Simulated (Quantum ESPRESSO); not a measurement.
# CrIr3: which magnetic order is lowest

A self-consistent run ends on one state, which hangs on the start. Several orders of CrIr3 are started in Quantum ESPRESSO and their energies compared.

Main program and level: Quantum ESPRESSO 7.5; PBE; plane waves with GBRV 1.5 PBE potentials, no spin-orbit coupling.

## 1. The structure

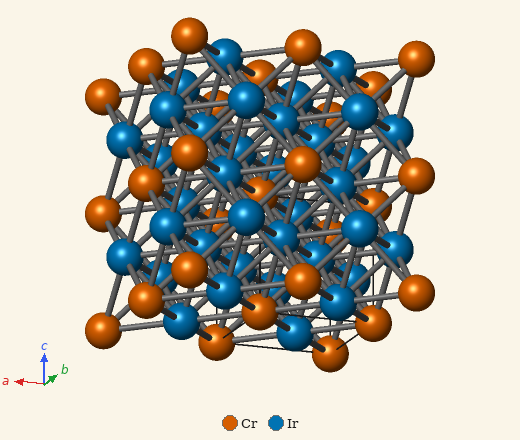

The cell as given, from a free direction (chromium orange, iridium blue). 2×2×2 cells are drawn. Some periodic images of atoms are drawn too.

Coordinates:

```cif
data_structure
_symmetry_space_group_name_H-M 'P 1'
_symmetry_Int_Tables_number 1
_cell_length_a 3.8141
_cell_length_b 3.8141
_cell_length_c 3.8141
_cell_angle_alpha 90.000
_cell_angle_beta 90.000
_cell_angle_gamma 90.000
_cell_volume 55.49
loop_
_atom_site_label
_atom_site_type_symbol
_atom_site_fract_x
_atom_site_fract_y
_atom_site_fract_z
_atom_site_occupancy
Cr1 Cr 0.00000 0.00000 0.00000 1
Ir2 Ir 0.00000 0.50000 0.50000 1
Ir3 Ir 0.50000 0.50000 0.00000 1
Ir4 Ir 0.50000 0.00000 0.50000 1
```

The cell comes from Materials Project 2023-11-01, a database of computed structures, and need not be the stable phase.

## 2. Run 1 (ferro +)

The signs are those of the starting moments on the seeded atoms, the atoms that are given a moment.

File pw.in:

```
&CONTROL
  calculation = 'scf'
  prefix = 'pwscf'
  outdir = './tmp'
  pseudo_dir = './pseudo'
  disk_io = 'nowf'
/
&SYSTEM
  ibrav = 0
  nat = 4
  ntyp = 2
  ecutwfc = 40
  ecutrho = 280
  nbnd = 40
  occupations = 'smearing'
  smearing = 'fd'
  degauss = 0.00367493
  nspin = 2
  starting_magnetization(1) = 0.1786
  starting_magnetization(2) = 0
/
&ELECTRONS
  conv_thr = 8d-09
  electron_maxstep = 150
  mixing_beta = 0.3
/
ATOMIC_SPECIES
Cr     51.9961 cr_pbe_v1.5.uspp.F.UPF
Ir    192.2170 ir_pbe_v1.2.uspp.F.UPF
CELL_PARAMETERS angstrom
   3.8141374133    0.0000000000    0.0000000000
   0.0000000000    3.8141374133    0.0000000000
   0.0000000000    0.0000000000    3.8141374133
ATOMIC_POSITIONS crystal
Cr      0.0000000000    0.0000000000    0.0000000000
Ir      0.0000000000    0.5000000000    0.5000000000
Ir      0.5000000000    0.5000000000    0.0000000000
Ir      0.5000000000    0.0000000000    0.5000000000
K_POINTS automatic
8 8 8 0 0 0
```

Command:

```sh
$ OMP_NUM_THREADS=1 mpirun -n 2 pw.x -nk 2 -in pw.in > pw.out
```

The program printed:

```text
Program PWSCF v.7.5 starts

     Message from routine setup:
     using ibrav=0 with symmetry is DISCOURAGED, use correct ibrav instead

     K-points division:     npool     =       2
     Subspace diagonalization in iterative solution of the eigenvalue problem:

     G-vector sticks info
     --------------------
     sticks:   dense  smooth     PW     G-vecs:    dense   smooth      PW
     Sum        1153     665    213                29423    12893    2205

     Using Slab Decomposition

     bravais-lattice index     =            0
     lattice parameter (alat)  =       7.2077  a.u.
     unit-cell volume          =     374.4429 (a.u.)^3
     number of atoms/cell      =            4
     number of atomic types    =            2
     number of electrons       =        59.00
     number of Kohn-Sham states=           40
     kinetic-energy cutoff     =      40.0000  Ry
     charge density cutoff     =     280.0000  Ry
     scf convergence threshold =      8.0E-09
     mixing beta               =       0.3000
     number of iterations used =            8  plain     mixing
     Exchange-correlation= SLA  PW   PBE  PBE
                           (   1   4   3   4   0   0   0)

     celldm(1)=   7.207675  celldm(2)=   0.000000  celldm(3)=   0.000000
     celldm(4)=   0.000000  celldm(5)=   0.000000  celldm(6)=   0.000000

     crystal axes: (cart. coord. in units of alat)
               a(1) = (   1.000000   0.000000   0.000000 )
               a(2) = (   0.000000   1.000000   0.000000 )
               a(3) = (   0.000000   0.000000   1.000000 )

     reciprocal axes: (cart. coord. in units 2 pi/alat)
               b(1) = (  1.000000  0.000000  0.000000 )
               b(2) = (  0.000000  1.000000  0.000000 )
               b(3) = (  0.000000  0.000000  1.000000 )

     PseudoPot. # 1 for Cr read from file:
     cr_pbe_v1.5.uspp.F.UPF
     Pseudo is Ultrasoft + core correction, Zval = 14.0
     Generated by new atomic code, or converted to UPF format
     Using radial grid of  857 points,  6 beta functions with:
                l(1) =   0
                l(2) =   0
                l(3) =   1
                l(4) =   1
                l(5) =   2
                l(6) =   2
     Q(r) pseudized with  8 coefficients,  rinner =    0.950   0.950   0.950
                                                       0.950   0.950

     PseudoPot. # 2 for Ir read from file:
     ir_pbe_v1.2.uspp.F.UPF
     Pseudo is Ultrasoft + core correction, Zval = 15.0
     Generated by new atomic code, or converted to UPF format
     Using radial grid of  983 points,  7 beta functions with:
                l(1) =   0
                l(2) =   0
                l(3) =   1
                l(4) =   1
                l(5) =   1
                l(6) =   2
                l(7) =   2
     Q(r) pseudized with  8 coefficients,  rinner =    1.400   1.400   1.400
                                                       1.400   1.400

     atomic species   valence    mass     pseudopotential
     Cr               14.00    51.99610     Cr( 1.00)
     Ir               15.00   192.21700     Ir( 1.00)

     Starting magnetic structure
     atomic species   magnetization
     Cr              0.179
     Ir              0.000

     48 Sym. Ops., with inversion, found

   Cartesian axes

     site n.     atom                  positions (alat units)
         1        Cr     tau(   1) = (   0.0000000   0.0000000   0.0000000  )
         2        Ir     tau(   2) = (   0.0000000   0.5000000   0.5000000  )
         3        Ir     tau(   3) = (   0.5000000   0.5000000   0.0000000  )
         4        Ir     tau(   4) = (   0.5000000   0.0000000   0.5000000  )

     number of k points=    35  Fermi-Dirac smearing, width (Ry)=  0.0037
                       cart. coord. in units 2pi/alat
        k(    1) = (   0.0000000   0.0000000   0.0000000), wk =   0.0019531
        k(    2) = (   0.0000000   0.0000000   0.1250000), wk =   0.0117188
        k(    3) = (   0.0000000   0.0000000   0.2500000), wk =   0.0117188
        k(    4) = (   0.0000000   0.0000000   0.3750000), wk =   0.0117188
        k(    5) = (   0.0000000   0.0000000  -0.5000000), wk =   0.0058594
        [... 30 further k-points ...]

     Dense  grid:    29423 G-vectors     FFT dimensions: (  40,  40,  40)

     Smooth grid:    12893 G-vectors     FFT dimensions: (  30,  30,  30)

     Check: negative core charge=   -0.000002
     Generating pointlists ...
     new r_m :   0.2917 (alat units)  2.1023 (a.u.) for type    1
     new r_m :   0.2917 (alat units)  2.1023 (a.u.) for type    2

     Initial potential from superposition of free atoms

     starting charge      56.4999, renormalised to      59.0000

     negative rho (up, down):  5.842E-01 5.840E-01
     Starting wfcs are   46 randomized atomic wfcs

     Self-consistent Calculation

     iteration #  1     ecut=    40.00 Ry     beta= 0.30
     Davidson diagonalization with overlap
     ethr =  1.00E-02,  avg # of iterations =  2.9

     negative rho (up, down):  5.191E-01 5.211E-01

     total energy              =    -717.80538394 Ry
     estimated scf accuracy    <      10.92269754 Ry

     total magnetization       =     0.44 Bohr mag/cell
     absolute magnetization    =     1.21 Bohr mag/cell

     iteration #  2     ecut=    40.00 Ry     beta= 0.30
     Davidson diagonalization with overlap
     ethr =  1.00E-02,  avg # of iterations =  2.2

     negative rho (up, down):  5.229E-01 5.250E-01

     total energy              =    -720.74089163 Ry
     estimated scf accuracy    <      13.87935971 Ry

     total magnetization       =     0.03 Bohr mag/cell
     absolute magnetization    =     0.14 Bohr mag/cell

     iteration #  3     ecut=    40.00 Ry     beta= 0.30
     Davidson diagonalization with overlap
     ethr =  1.00E-02,  avg # of iterations =  1.3

     negative rho (up, down):  4.786E-01 4.898E-01

     total energy              =    -718.50538492 Ry
     estimated scf accuracy    <       3.52399677 Ry

     total magnetization       =     0.17 Bohr mag/cell
     absolute magnetization    =     0.81 Bohr mag/cell

     [... further iterations left out ...]

     iteration # 22     ecut=    40.00 Ry     beta= 0.30
     Davidson diagonalization with overlap
     ethr =  3.20E-09,  avg # of iterations =  2.7

     negative rho (up, down):  4.736E-01 4.954E-01

     total energy              =    -720.90096727 Ry
     estimated scf accuracy    <       0.00000068 Ry

     total magnetization       =     1.24 Bohr mag/cell
     absolute magnetization    =     2.54 Bohr mag/cell

     iteration # 23     ecut=    40.00 Ry     beta= 0.30
     Davidson diagonalization with overlap
     ethr =  1.15E-09,  avg # of iterations =  2.4

     negative rho (up, down):  4.737E-01 4.953E-01

     total energy              =    -720.90096916 Ry
     estimated scf accuracy    <       0.00000078 Ry

     total magnetization       =     1.24 Bohr mag/cell
     absolute magnetization    =     2.55 Bohr mag/cell

     iteration # 24     ecut=    40.00 Ry     beta= 0.30
     Davidson diagonalization with overlap
     ethr =  1.15E-09,  avg # of iterations =  2.0

     negative rho (up, down):  4.737E-01 4.953E-01

     total energy              =    -720.90096968 Ry
     estimated scf accuracy    <       0.00000001 Ry

     total magnetization       =     1.24 Bohr mag/cell
     absolute magnetization    =     2.55 Bohr mag/cell

     iteration # 25     ecut=    40.00 Ry     beta= 0.30
     Davidson diagonalization with overlap
     ethr =  1.76E-11,  avg # of iterations =  4.9

     negative rho (up, down):  4.737E-01 4.953E-01

     Magnetic moment per site  (integrated on atomic sphere of radius R)
     atom   1 (R=0.292)  charge= 12.6176  magn=  1.7795
     atom   2 (R=0.292)  charge= 12.7751  magn= -0.1896
     atom   3 (R=0.292)  charge= 12.7751  magn= -0.1896
     atom   4 (R=0.292)  charge= 12.7751  magn= -0.1896

     End of self-consistent calculation

     [... lines left out ...]
     the Fermi energy is    22.7889 ev

!    total energy              =    -720.90096968 Ry
     estimated scf accuracy    <          4.2E-09 Ry
     smearing contrib. (-TS)   =      -0.00161584 Ry
     internal energy E=F+TS    =    -720.89935385 Ry

     The total energy is F=E-TS. E is the sum of the following terms:
     one-electron contribution =     -85.54945826 Ry
     hartree contribution      =      92.19036776 Ry
     xc contribution           =    -173.73237946 Ry
     ewald contribution        =    -553.80788389 Ry

     total magnetization       =     1.24 Bohr mag/cell
     absolute magnetization    =     2.55 Bohr mag/cell

     convergence has been achieved in  25 iterations

=------------------------------------------------------------------------------=
   JOB DONE.
=------------------------------------------------------------------------------=
```

Run time: 81 s. Hardware: 2 MPI ranks of Arm Neoverse V2, shared host; peak memory 0.32 GiB; 2.7 min of CPU time.

Spin moment in the atom's sphere by atom:

| atom | spin moment in the atom's sphere (μB) |
| --- | --- |
| Cr1 | 1.78 |
| Ir2 | -0.19 |
| Ir3 | -0.19 |
| Ir4 | -0.19 |

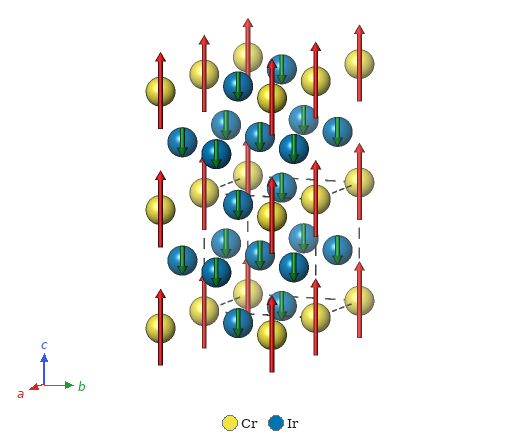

Spin moment in the atom's sphere as arrows, the longest 1.78 μB. Up and down stand for the sign. Arrows give size and sign along the axis of quantisation, drawn up and down the page. Each arrow also spans its atom, so small moments look longer than they are. The two directions have two colours. 2×1×2 cells are drawn. Some periodic images of atoms are drawn too.

This step gave:

| Quantity | Value |
| --- | --- |
| smearing term TS | 0.02198 eV |
| magnetization | 1.241 μB |
| absolute magnetization | 2.547 μB |
| final state | ferrimagnetic |

## 3. Run 2, typed as antiferro q=(1/2,1/2,1/2) +−

The cell is doubled to 8 atoms to hold this order. The wavevector q is in fractions of the reciprocal vectors of the crystal's primitive cell, as the cells of these inputs are built from it; moments change sign between cells as cos(2π q·R).

File pw.in:

```
&CONTROL
  calculation = 'scf'
  prefix = 'pwscf'
  outdir = './tmp'
  pseudo_dir = './pseudo'
  disk_io = 'nowf'
/
&SYSTEM
  ibrav = 0
  nat = 8
  ntyp = 3
  ecutwfc = 40
  ecutrho = 280
  nbnd = 73
  occupations = 'smearing'
  smearing = 'fd'
  degauss = 0.00367493
  nspin = 2
  starting_magnetization(1) = 0.1786
  starting_magnetization(2) = -0.1786
  starting_magnetization(3) = 0
/
&ELECTRONS
  conv_thr = 1.6d-08
  electron_maxstep = 150
  mixing_beta = 0.3
/
ATOMIC_SPECIES
Cr1    51.9961 cr_pbe_v1.5.uspp.F.UPF
Cr2    51.9961 cr_pbe_v1.5.uspp.F.UPF
Ir    192.2170 ir_pbe_v1.2.uspp.F.UPF
CELL_PARAMETERS angstrom
   7.6282748266    0.0000000000    0.0000000000
   3.8141374133    3.8141374133    0.0000000000
   3.8141374133    0.0000000000    3.8141374133
ATOMIC_POSITIONS crystal
Cr1     0.0000000000    0.0000000000    0.0000000000
Cr2     0.5000000000    0.0000000000    0.0000000000
Ir      0.5000000000    0.5000000000    0.5000000000
Ir      0.0000000000    0.5000000000    0.5000000000
Ir      0.0000000000    0.5000000000    0.0000000000
Ir      0.5000000000    0.5000000000    0.0000000000
Ir      0.0000000000    0.0000000000    0.5000000000
Ir      0.5000000000    0.0000000000    0.5000000000
K_POINTS automatic
4 8 8 0 0 0
```

The program printed:

```text
[banner, memory and clock lines left out]
Program PWSCF v.7.5 starts

     Message from routine setup:
     using ibrav=0 with symmetry is DISCOURAGED, use correct ibrav instead

     bravais-lattice index     =            0
     lattice parameter (alat)  =      14.4154  a.u.
     unit-cell volume          =     748.8858 (a.u.)^3
     number of atoms/cell      =            8
     number of atomic types    =            3
     number of electrons       =       118.00
     number of Kohn-Sham states=           73
     kinetic-energy cutoff     =      40.0000  Ry
     charge density cutoff     =     280.0000  Ry
     scf convergence threshold =      1.6E-08
     mixing beta               =       0.3000
     number of iterations used =            8  plain     mixing
     Exchange-correlation= SLA  PW   PBE  PBE
                           (   1   4   3   4   0   0   0)

     celldm(1)=  14.415350  celldm(2)=   0.000000  celldm(3)=   0.000000
     celldm(4)=   0.000000  celldm(5)=   0.000000  celldm(6)=   0.000000

     crystal axes: (cart. coord. in units of alat)
               a(1) = (   1.000000   0.000000   0.000000 )
               a(2) = (   0.500000   0.500000   0.000000 )
               a(3) = (   0.500000   0.000000   0.500000 )

     reciprocal axes: (cart. coord. in units 2 pi/alat)
               b(1) = (  1.000000 -1.000000 -1.000000 )
               b(2) = (  0.000000  2.000000  0.000000 )
               b(3) = (  0.000000  0.000000  2.000000 )

     PseudoPot. # 1 for Cr read from file:
     cr_pbe_v1.5.uspp.F.UPF
     Pseudo is Ultrasoft + core correction, Zval = 14.0

     PseudoPot. # 2 for Cr read from file:
     cr_pbe_v1.5.uspp.F.UPF
     Pseudo is Ultrasoft + core correction, Zval = 14.0

     PseudoPot. # 3 for Ir read from file:
     ir_pbe_v1.2.uspp.F.UPF
     Pseudo is Ultrasoft + core correction, Zval = 15.0

     atomic species   valence    mass     pseudopotential
     Cr1              14.00    51.99610     Cr( 1.00)
     Cr2              14.00    51.99610     Cr( 1.00)
     Ir               15.00   192.21700     Ir( 1.00)

     Starting magnetic structure
     atomic species   magnetization
     Cr1             0.179
     Cr2            -0.179
     Ir              0.000

     48 Sym. Ops., with inversion, found

   Cartesian axes

     site n.     atom                  positions (alat units)
         1        Cr1    tau(   1) = (   0.0000000   0.0000000   0.0000000  )
         2        Cr2    tau(   2) = (   0.5000000   0.0000000   0.0000000  )
         3        Ir     tau(   3) = (   1.0000000   0.2500000   0.2500000  )
         4        Ir     tau(   4) = (   0.5000000   0.2500000   0.2500000  )
         5        Ir     tau(   5) = (   0.2500000   0.2500000   0.0000000  )
         6        Ir     tau(   6) = (   0.7500000   0.2500000   0.0000000  )
         7        Ir     tau(   7) = (   0.2500000   0.0000000   0.2500000  )
         8        Ir     tau(   8) = (   0.7500000   0.0000000   0.2500000  )

     number of k points=    19  Fermi-Dirac smearing, width (Ry)=  0.0037
                       cart. coord. in units 2pi/alat
        k(    1) = (   0.0000000   0.0000000   0.0000000), wk =   0.0039062
        k(    2) = (   0.0000000   0.0000000   0.2500000), wk =   0.0234375
        k(    3) = (   0.0000000   0.0000000   0.5000000), wk =   0.0234375
        k(    4) = (   0.0000000   0.0000000   0.7500000), wk =   0.0234375
        k(    5) = (   0.0000000   0.0000000  -1.0000000), wk =   0.0117188
        [... 14 further k-points ...]

     Dense  grid:    58887 G-vectors     FFT dimensions: (  80,  60,  60)

     Smooth grid:    25605 G-vectors     FFT dimensions: (  60,  45,  45)

     Check: negative core charge=   -0.000002
     Generating pointlists ...
     new r_m :   0.1458 (alat units)  2.1023 (a.u.) for type    1
     new r_m :   0.1458 (alat units)  2.1023 (a.u.) for type    2
     new r_m :   0.1458 (alat units)  2.1023 (a.u.) for type    3

     Initial potential from superposition of free atoms

     starting charge     112.9998, renormalised to     118.0000

     negative rho (up, down):  1.138E+00 1.138E+00
     Starting wfcs are   92 randomized atomic wfcs

     Self-consistent Calculation

     iteration #  1     ecut=    40.00 Ry     beta= 0.30
     Davidson diagonalization with overlap
     ethr =  1.00E-02,  avg # of iterations =  2.0

     negative rho (up, down):  1.017E+00 1.017E+00

     total energy              =   -1435.65337315 Ry
     estimated scf accuracy    <      21.71428995 Ry

     total magnetization       =    -0.00 Bohr mag/cell
     absolute magnetization    =     2.22 Bohr mag/cell

     iteration #  2     ecut=    40.00 Ry     beta= 0.30
     Davidson diagonalization with overlap
     ethr =  1.00E-02,  avg # of iterations =  4.5

     negative rho (up, down):  1.024E+00 1.024E+00

     total energy              =   -1441.52915096 Ry
     estimated scf accuracy    <      27.56859017 Ry

     total magnetization       =    -0.00 Bohr mag/cell
     absolute magnetization    =     0.21 Bohr mag/cell

     [... further iterations left out ...]

     iteration # 34     ecut=    40.00 Ry     beta= 0.30
     Davidson diagonalization with overlap
     ethr =  9.34E-11,  avg # of iterations =  2.0

     negative rho (up, down):  9.507E-01 9.507E-01

     total energy              =   -1441.77088651 Ry
     estimated scf accuracy    <       0.00000003 Ry

     total magnetization       =     0.00 Bohr mag/cell
     absolute magnetization    =     0.00 Bohr mag/cell

     iteration # 35     ecut=    40.00 Ry     beta= 0.30
     Davidson diagonalization with overlap
     ethr =  2.32E-11,  avg # of iterations =  1.9

     negative rho (up, down):  9.507E-01 9.507E-01

     Magnetic moment per site  (integrated on atomic sphere of radius R)
     atom   1 (R=0.146)  charge= 12.6190  magn=  0.0004
     atom   2 (R=0.146)  charge= 12.6189  magn= -0.0002
     atom   3 (R=0.146)  charge= 12.7712  magn= -0.0000
     atom   4 (R=0.146)  charge= 12.7712  magn= -0.0000
     atom   5 (R=0.146)  charge= 12.7713  magn= -0.0000
     atom   6 (R=0.146)  charge= 12.7713  magn= -0.0000
     atom   7 (R=0.146)  charge= 12.7713  magn= -0.0000
     atom   8 (R=0.146)  charge= 12.7713  magn= -0.0000

     End of self-consistent calculation

     [... lines left out ...]
     the Fermi energy is    22.9126 ev

!    total energy              =   -1441.77088651 Ry
     estimated scf accuracy    <          2.4E-09 Ry
     smearing contrib. (-TS)   =      -0.00674772 Ry
     internal energy E=F+TS    =   -1441.76413880 Ry

     The total energy is F=E-TS. E is the sum of the following terms:
     one-electron contribution =    -170.91974831 Ry
     hartree contribution      =     184.04349189 Ry
     xc contribution           =    -347.27211461 Ry
     ewald contribution        =   -1107.61576777 Ry

     total magnetization       =     0.00 Bohr mag/cell
     absolute magnetization    =     0.00 Bohr mag/cell

     convergence has been achieved in  35 iterations
```

Elapsed: 7 min, on 2 MPI ranks; peak memory 0.61 GiB; 14 min of CPU time.

Spin moment in the atom's sphere by atom:

| atom | spin moment in the atom's sphere (μB) |
| --- | --- |
| Cr1 | 0.0004 |
| Cr2 | -0.0002 |
| Ir3 | 0.0000 |
| Ir4 | 0.0000 |
| Ir5 | 0.0000 |
| Ir6 | 0.0000 |
| Ir7 | 0.0000 |
| Ir8 | 0.0000 |

Numbers from this step:

```
smearing term TS       : 0.09181 eV
magnetization          : 0 μB
absolute magnetization : 0 μB
final state            : non-magnetic
```

(Part 1 of 2 ends here.)

[Logs and program files are shortened in this print: banners, set-up blocks, solver, clock and traceback lines can be left out without a mark of their own.]

[Logs are printed without paths, hosts, clocks, repeated set-up lines and the standing remarks that a program may print on its own settings, such as how far it seeks lower states.]

[Hosts, paths, dates, database ids (printed as entryN), source tags and the programs' standing remarks are cut or masked in the printed files.]

[Where a cell is said to come from a database of computed structures, the database is the Materials Project.]
